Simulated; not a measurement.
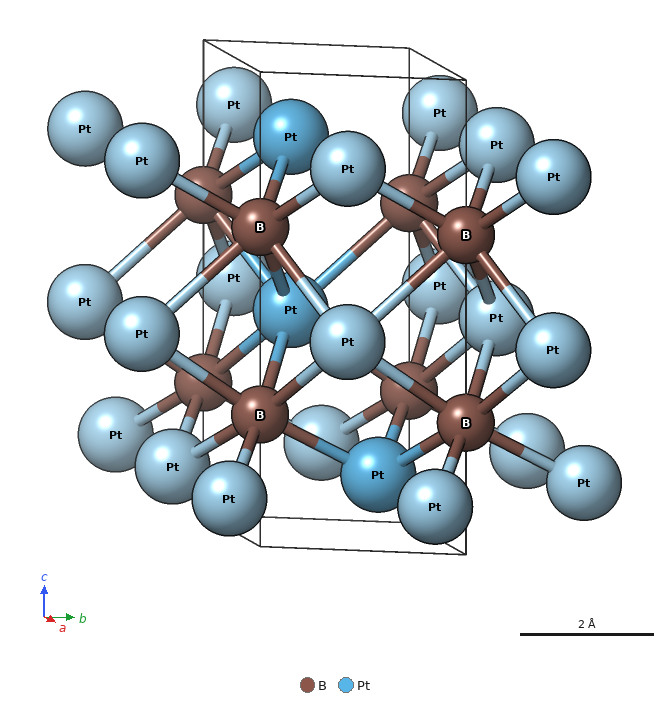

**Figure 1.** The structure (ball-and-stick view of the reduced cell, seen slightly off an axis; neighbours outside the cell are drawn fainter).

**Run report: Pt3B2, single-point calculation**

Pt3B2 (5 atoms in the cell), computed with DFT, r2SCAN, plane waves, PAW, no spin polarisation.

The structure derives from a Materials Project entry.

### Log
```
settings of this run that can trade accuracy for cost: accuracy: low. Do not mix this run's numbers with those of runs without the same settings; the input reference describes each key
Engine: dft, x86_64-unknown-linux-gnu
Pseudopotentials: kind: paw
Pseudopotential: B, paw, valence charge 3, recommended cutoff 500 eV (meta_gga), B.paw
Pseudopotential: Pt, paw, valence charge 18, recommended cutoff 500 eV (meta_gga), Pt.paw
Functional definition: r2SCAN
  parameter k0 = 0.174
  parameter k1 = 0.065
  parameter a1 = 4.9479
  exchange = r2scan_x(k0 = k0, k1 = k1, a1 = a1)
  correlation = r2scan_c
Crystal: 5 atoms, lattice volume = 63.990 Å³
Basis set: ecut = 500 eV, 1629 PW (Γ), exchange–correlation on 72×72×162 points (27 copies of the dense FFT grid, shifted against one another)
Bands: 36, of which v1, the nominal top of the filled ones, is band 30 counted from 1 (29 counted from 0)
Symmetry: 2 space group operations
Space group: Cm (ITA 8), of the structure as read, at distance tolerance 4.0e-5 Å
k-points: 117 of 400 (time reversal used)
Non-local potential: B, projectors of the file, l = 0: 2, l = 1: 2, l = 2: 1
Non-local potential: Pt, projectors of the file, l = 0: 3, l = 1: 2, l = 2: 2, l = 3: 1
PAW form: soft (Blöchl's): semilocal exchange-correlation on the pseudo side does not see the compensation charge
PAW frozen core: B, regenerated for the run's functional (the file was generated under x = pbe(κ = 0.804, μ = 0.2195149727645171), c = pbe(β = 0.06672455060314922))
PAW frozen core: Pt, regenerated for the run's functional (the file was generated under x = pbe(κ = 0.804, μ = 0.2195149727645171), c = pbe(β = 0.06672455060314922))
PAW one-centre angular grid: B, 302 points (default); XC on 160 Gauss nodes
PAW one-centre angular grid: Pt, 590 points (default); XC on 160 Gauss nodes
Initial density: superposition of atomic densities (chi_scale 0, normalization cell)
Initial wavefunctions: pseudopotential atomic-orbital guess
Functional: x = r2scan, c = r2scan; τ floored in thin density (d = 2e-4 eV/Å³)
SCF iter   1: F=—  HF=-37926.014685 eV  |F-HF|=—  |Δ(HF+E_count)|=         —  Δρ=1.04e-1  dr2=9.63e0  dr2_τ=6.49e-1  ethr=3.10e-3  ⟨swp⟩=6.8  Hψ=16454  notcnv=0
preconditioner: auto → Resta (q_TF=auto, 2.699 Å⁻¹)  ε∞=12.9  [insulator: Δε(μ)=0.078 eV  Ē_g=8.077 eV  σ=0.050 eV  W_gap=0.73  n_scr=24 (ndim 8)  ℏωp=27.9 eV  f_vac=0.000  D(μ)=0.93/eV (n_scr^D=2)  ε∞_Penn≈12.9]
SCF iter   2: F=—  HF=-37924.066940 eV  |F-HF|=—  |Δ(HF+E_count)|=    1.95e0  Δρ=3.08e-2  dr2=5.47e-1  dr2_τ=2.50e-1  ethr=3.10e-3  ⟨swp⟩=2.3  Hψ=7842  notcnv=0  defer=180
SCF iter   3: F=—  HF=-37924.099823 eV  |F-HF|=—  |Δ(HF+E_count)|=   3.29e-2  Δρ=1.32e-2  dr2=6.65e-2  dr2_τ=5.12e-3  ethr=9.11e-4  ⟨swp⟩=2.4  Hψ=7015  notcnv=0  defer=176
SCF iter   4: F=—  HF=-37924.118267 eV  |F-HF|=—  |Δ(HF+E_count)|=   1.84e-2  Δρ=2.99e-3  dr2=7.08e-3  dr2_τ=1.61e-3  ethr=1.11e-4  ⟨swp⟩=2.0  Hψ=6692  notcnv=0  defer=176
SCF iter   5: F=—  HF=-37924.118141 eV  |F-HF|=—  |Δ(HF+E_count)|=   1.26e-4  Δρ=1.00e-3  dr2=9.49e-4  dr2_τ=8.37e-5  ethr=1.18e-5  ⟨swp⟩=2.5  Hψ=6497  notcnv=0  defer=176
SCF iter   6: F=—  HF=-37924.118374 eV  |F-HF|=—  |Δ(HF+E_count)|=   2.33e-4  Δρ=3.75e-4  dr2=1.13e-4  dr2_τ=1.76e-5  ethr=1.58e-6  ⟨swp⟩=2.3  Hψ=5810  notcnv=0  defer=176
SCF iter   7: F=—  HF=-37924.118391 eV  |F-HF|=—  |Δ(HF+E_count)|=   1.73e-5  Δρ=1.65e-4  dr2=2.99e-5  dr2_τ=4.63e-6  ethr=1.89e-7  ⟨swp⟩=2.0  Hψ=6040  notcnv=0  defer=176
SCF iter   8: F=—  HF=-37924.118384 eV  |F-HF|=—  |Δ(HF+E_count)|=   6.87e-6  Δρ=5.65e-5  dr2=1.96e-6  dr2_τ=1.16e-7  ethr=4.99e-8  ⟨swp⟩=2.4  Hψ=6083  notcnv=0  defer=176
SCF iter   9: F=-37924.118386 eV  HF=-37924.118386 eV  |F-HF|=2.32e-8  |Δ(HF+E_count)|=   1.20e-6  Δρ=9.16e-6  dr2=4.90e-8  dr2_τ=5.61e-9  ethr=1.67e-10  ⟨swp⟩=13.1  Hψ=30871  notcnv=0
SCF 1 converged in 9 iterations: F = -37924.118386 eV  dr2 = 4.90e-8
  greatest PAW one-centre occupation: 1.000 electrons in one spin orbital (limit 2), on the Pt atom at site 3 (counted from 0), in its partial waves of l = 0
```

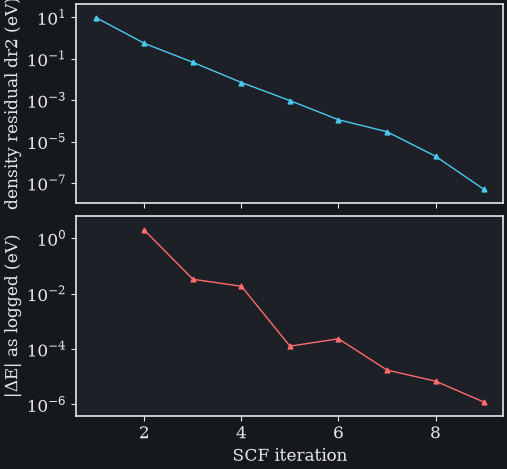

**Figure 2.** Convergence of the self-consistent field: density residual dr2 and size of the energy change against the SCF iteration. The residual falls at every step.

```
SCF converged after 9 iterations
Free energy (F): -37924.118386 eV
Harris-Foulkes:  -37924.118386 eV  (|F-HF|=2.32e-8)
Internal energy: -37924.116657 eV  (E = F + TS)
E sigma→0 (E₀):  -37924.117521 eV
Entropy (-TS):   -0.001729 eV (-0.346 meV/atom)
Fermi energy:    18.583081 eV
--- Per-component energies (eV) ---
  E_band       = -640.120982
  E_kinetic    = 2006.165006
  E_local      = -5469.086692  (includes V_loc(G=0)·N_el)
  E_nonlocal   = 627.509439
  E_hartree    = 2060.552395
  E_xc         = -812.620934
  E_vxc        = -1095.244576  (∫ρ·V_xc dr)
  E_paw        = -28599.934271  (= ΣΔE_a)
  E_vpaw       = -899.733020  (= ΣTr[D̂ρ^β])
  E_aug_tail   = 0.000418  (compensation charges beyond the density's cutoff)
  E_vtau       = 69.168953  (kinetic-family band-sum trace: ∫τ·v_τ [+ j·A + Jᵃ·Aᵃ] dr)
  E_ewald      = -7735.970650
  E_core_change = -0.731367  (= ΣΔE_core)
  E_smearing   = -0.001729  (= −TS)
  E_closure    = 0.000000  (closes the sum)
  Σ components = -37924.118386   (vs F -37924.118386, Δ=0.00e0)
--- Forces (eV/Å), atoms counted from 1 ---
  atom   1  B     -0.00016041    -0.00000000    -0.01018010
  atom   2  B      0.00109427    -0.00000000     0.00042374
  atom   3  Pt    -0.00077900     0.00000000     0.01361251
  atom   4  Pt     0.00150682    -0.00000000     0.01179472
  atom   5  Pt    -0.00165226     0.00000000    -0.01562220
  max |Σ_I F_I| component: 2.87e-5 eV/Å
--- Stress (GPa, compression-positive) ---
       -3.710729      -0.000000       0.008921
       -0.000000      -3.721106      -0.000000
        0.008921      -0.000000      -3.751012
  P = ⅓ Tr σ = -3.7276 GPa (-37.276 kbar)
--- Band table (eV; the first three rows and the last of 117) ---
  k-point 0: bands = ["-82.5113", "-82.3247", "-82.0598", "-36.2539", "-36.0964", "-36.0934", "-35.9701", "-35.9698", "-35.9483", "-35.6938", "-35.6370", "-35.6356", "5.9168", "8.4158", "10.1942", "12.5397", "12.5457", "12.6696", "13.4975", "13.4995", "14.2298", "14.2365", "14.2561", "15.1309", "15.1323", "15.5176", "15.7421", "15.7460", "16.6468", "16.6506", "21.1742", "22.1380", "24.2176", "24.2387", "25.2190", "25.2325"]
  k-point 1: bands = ["-82.5113", "-82.3247", "-82.0598", "-36.2585", "-36.0963", "-36.0934", "-35.9702", "-35.9698", "-35.9371", "-35.7003", "-35.6370", "-35.6355", "6.0438", "8.0214", "10.4618", "12.5428", "12.5506", "12.7834", "13.4282", "13.4297", "14.2884", "14.4462", "14.4533", "14.9208", "14.9225", "15.4844", "15.8215", "15.8274", "16.6174", "16.6184", "20.1885", "23.2302", "24.3292", "24.3392", "25.1237", "25.1246"]
  k-point 2: bands = ["-82.5113", "-82.3247", "-82.0598", "-36.2629", "-36.0962", "-36.0933", "-35.9703", "-35.9699", "-35.9257", "-35.7073", "-35.6370", "-35.6355", "6.2103", "7.6517", "10.6619", "12.5437", "12.5532", "12.8748", "13.3889", "13.3937", "14.4202", "14.5907", "14.5930", "14.8550", "14.8638", "15.3784", "15.7487", "15.7570", "16.6364", "16.6379", "19.6353", "23.9258", "24.4452", "24.4548", "25.0046", "25.0246"]
  k-point 116: bands = ["-82.5084", "-82.3218", "-82.0570", "-36.2421", "-36.1825", "-36.1161", "-36.0541", "-35.9905", "-35.9234", "-35.7104", "-35.7001", "-35.6573", "8.6093", "9.4920", "10.6562", "11.7902", "12.3986", "12.7155", "12.9645", "13.7254", "14.4844", "14.8437", "15.6878", "15.7740", "16.1703", "16.2246", "16.5674", "16.9017", "17.5175", "17.8015", "18.0338", "20.0286", "22.3364", "22.5764", "22.9986", "23.8599"]
settings of this run that can trade accuracy for cost: accuracy: low. Do not mix this run's numbers with those of runs without the same settings; the input reference describes each key
```

### File rho_z.tsv
```
# z_ang	rho[e/angstrom^3]
# format = dft-planar-average/11
# lattice	2.767456249	-1.599035336	0.004716371
# lattice	2.767456249	1.599035336	0.004716371
# lattice	-0.020430039	0.000000000	7.230025698
# sites	5
# site	5	-0.013529221	0.000000000	4.868589789
# site	5	-0.001809703	0.000000000	2.011118884
# site	78	1.845682034	0.000000000	1.017873299
# site	78	3.672841014	0.000000000	5.964945896
# site	78	3.686063474	0.000000000	3.324533640
0.000000	2.591019e-1
0.133890	3.209914e-1
0.267780	4.560046e-1
0.401670	6.859598e-1
0.535560	9.941879e-1
0.669449	1.326144e0
0.803339	1.611720e0
0.937229	1.790256e0
1.071119	1.826301e0
1.205009	1.718965e0
1.338899	1.498161e0
1.472789	1.213745e0
1.606679	9.266734e-1
1.740569	6.932650e-1
1.874459	5.414163e-1
2.008348	4.618840e-1
2.142238	4.286239e-1
2.276128	4.289685e-1
2.410018	4.649108e-1
2.543908	5.615667e-1
2.677798	7.471390e-1
2.811688	1.014827e0
2.945578	1.318196e0
3.079468	1.591498e0
3.213358	1.770916e0
3.347247	1.808897e0
3.481137	1.693740e0
3.615027	1.455011e0
3.748917	1.147618e0
3.882807	8.374257e-1
4.016697	5.871481e-1
4.150587	4.303763e-1
4.284477	3.565931e-1
4.418367	3.295734e-1
4.552257	3.249521e-1
4.686146	3.347566e-1
4.820036	3.605439e-1
4.953926	4.100177e-1
5.087816	4.963331e-1
5.221706	6.459852e-1
5.355596	8.751822e-1
5.489486	1.163551e0
5.623376	1.455862e0
5.757266	1.687079e0
5.891156	1.806703e0
6.025045	1.786832e0
6.158935	1.624950e0
6.292825	1.349106e0
6.426715	1.017528e0
6.560605	7.035102e-1
6.694495	4.659752e-1
6.828385	3.248145e-1
6.962275	2.600529e-1
7.096165	2.415289e-1
```

### File v_z.tsv
```
# z_ang	v_es[eV]	v_tot[eV]
# format = dft-planar-average/11
# xc	r2scan
# density_cutoff_ev	2000
# datasets	B=:simpson_from_first_knot:soft:shift=0	Pt=:simpson_from_first_knot:soft:shift=0
# lattice	2.767456249	-1.599035336	0.004716371
# lattice	2.767456249	1.599035336	0.004716371
# lattice	-0.020430039	0.000000000	7.230025698
# sites	5
# site	5	-0.013529221	0.000000000	4.868589789
# site	5	-0.001809703	0.000000000	2.011118884
# site	78	1.845682034	0.000000000	1.017873299
# site	78	3.672841014	0.000000000	5.964945896
# site	78	3.686063474	0.000000000	3.324533640
0.000000	1.894395e1	8.569047e0
0.133890	1.750068e1	6.691116e0
0.267780	1.487265e1	3.279482e0
0.401670	1.145858e1	-1.141849e0
0.535560	7.901138e0	-5.848349e0
0.669449	4.742168e0	-1.006413e1
0.803339	2.333226e0	-1.334621e1
0.937229	8.756937e-1	-1.543108e1
1.071119	4.355463e-1	-1.622247e1
1.205009	9.768402e-1	-1.577072e1
1.338899	2.196209e0	-1.433977e1
1.472789	3.633730e0	-1.232644e1
1.606679	5.094523e0	-9.975002e0
1.740569	6.552064e0	-7.706230e0
1.874459	7.858858e0	-5.807301e0
2.008348	8.856679e0	-4.357821e0
2.142238	9.725795e0	-3.221816e0
2.276128	1.066874e1	-2.162644e0
2.410018	1.128225e1	-1.726822e0
2.543908	1.087555e1	-2.554028e0
2.677798	9.225868e0	-4.796868e0
2.811688	6.751453e0	-8.003115e0
2.945578	4.224612e0	-1.122247e1
3.079468	2.229117e0	-1.365712e1
3.213358	1.050393e0	-1.512650e1
3.347247	8.692740e-1	-1.533410e1
3.481137	1.739602e0	-1.424555e1
3.615027	3.594000e0	-1.184385e1
3.748917	6.233389e0	-8.469727e0
3.882807	9.310123e0	-4.422915e0
4.016697	1.232908e1	-5.332412e-1
4.150587	1.459161e1	2.463156e0
4.284477	1.535770e1	3.607479e0
4.418367	1.466751e1	3.269076e0
4.552257	1.329799e1	1.863926e0
4.686146	1.192064e1	2.933136e-1
4.820036	1.088490e1	-9.466466e-1
4.953926	1.023802e1	-2.209716e0
5.087816	9.611332e0	-3.378261e0
5.221706	8.620534e0	-5.237561e0
5.355596	7.222591e0	-7.590300e0
5.489486	5.486035e0	-1.028226e1
5.623376	3.587131e0	-1.275892e1
5.757266	1.985492e0	-1.460990e1
5.891156	1.176357e0	-1.534280e1
6.025045	1.366513e0	-1.483568e1
6.158935	2.612016e0	-1.298010e1
6.292825	4.841844e0	-9.926405e0
6.426715	7.856491e0	-5.879961e0
6.560605	1.131946e1	-1.257737e0
6.694495	1.470899e1	3.175197e0
6.828385	1.738008e1	6.619626e0
6.962275	1.889297e1	8.542979e0
7.096165	1.933995e1	9.074848e0
```

This output came from the following input.

### The input
```yaml
crystal:
  lattice:
    - [2.7674562492, -1.5990353357, 0.0047163708]
    - [2.7674562492, 1.5990353357, 0.0047163708]
    - [-0.0204300387, 0.0, 7.230025698]
  atoms:
    - { symbol: B, position: [4.12032e-05, 4.12032e-05, 0.6733847988] }
    - { symbol: B, position: [0.0006997654, 0.0006997654, 0.2781611528] }
    - { symbol: Pt, position: [0.3339798704, 0.3339798704, 0.1403484574] }
    - { symbol: Pt, position: [0.666619124, 0.666619124, 0.8241544497] }
    - { symbol: Pt, position: [0.6676600371, 0.6676600371, 0.4589521413] }
basis:
  ecutwfc: 500
  ecutrho_ratio: 4
kpoints:
  mp_grid: { grid: [10, 10, 4] }
hamiltonian:
  xc: r2scan
scf:
  occupations: { method: gaussian, width: 0.05 }
  initial_density: { chi_scale: 0.0 }
output:
  forces: true
  stress: true
  write_density: true
  write_potential: true
  elf: true
  volumetric_format: npy
accuracy: low
```

Launch command:
```bash
dft run input.yaml --threads 8 --pin off --max-ram 15360MiB --backend cpu --events-out ev --progress --plain --runs-dir out
```

### Results in brief

- outcome: converged
- space group (tolerance 0.01 Å): P3m1 (156)
- electrons treated: 60
- free energy: −37924.1184 eV
- Fermi energy: 18.583 eV
- pressure: −3.73 GPa
- largest force (length of the vector): 0.016 eV/Å
- hardware: 8 threads of Intel Xeon @ 2.50GHz (Skylake/Cascade Lake), 32 GiB of memory available, shared host
- wall time: 15 s (CPU time 1.8 min)
- peak memory: 0.65 GiB

### Remarks

Settings chosen away from the usual ones: accuracy = "low", scf.initial_density.chi_scale = 0.0. These settings are looser than, or depart from, a standard set-up, so the numbers are not reference values for this system. The input asks for low accuracy. Spin–orbit coupling is left out, which matters for Pt.
